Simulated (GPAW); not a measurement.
# SiC: near-edge structure at the Si K edge

Moissanite (SiC) (space group P6₃mc, No. 186), a = 3.076 Å and c = 5.048 Å. The nearest neighbours of the Si atom in question are four C at 1.87 to 1.94 Å. The Si K edge was computed with LDA in GPAW, from dipole transitions into the empty bands. One of the 16 atoms of the repeated cell carries a full core hole. Each line is drawn as a Gaussian of 0.9 eV full width that widens to 3.5 eV at 25 eV.

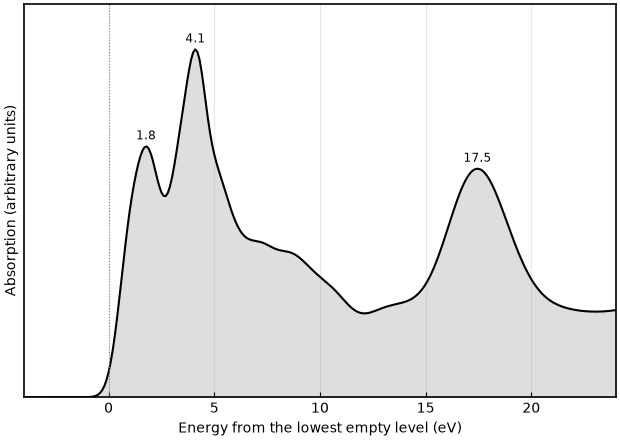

**Where does the second highest maximum lie, and how high is it beside the highest?** At 1.8 eV, with 72 % of the height.

**At what energy does the curve first reach half of its greatest height?** At about 0.9 eV.

The cell is small for a core hole: its images are 5.9 Å away. At the upper end the intensity may be too low, as the partial waves used there are incomplete.

Measured cost of the runs behind these results (GPAW, LDA, SiC, cutoff 430 eV), all on 4 MPI ranks of Arm Neoverse V1, shared host:

| run | atoms | k-mesh | spectrum's k-mesh | empty bands | core hole | wall time |
| --- | --- | --- | --- | --- | --- | --- |
| SCF | 4 | 9×9×5 | – | – | – | 6 s |
| core-level spectrum | 16 | 4×4×4 | 5×5×5 | 101 | FCH | 3.2 min |
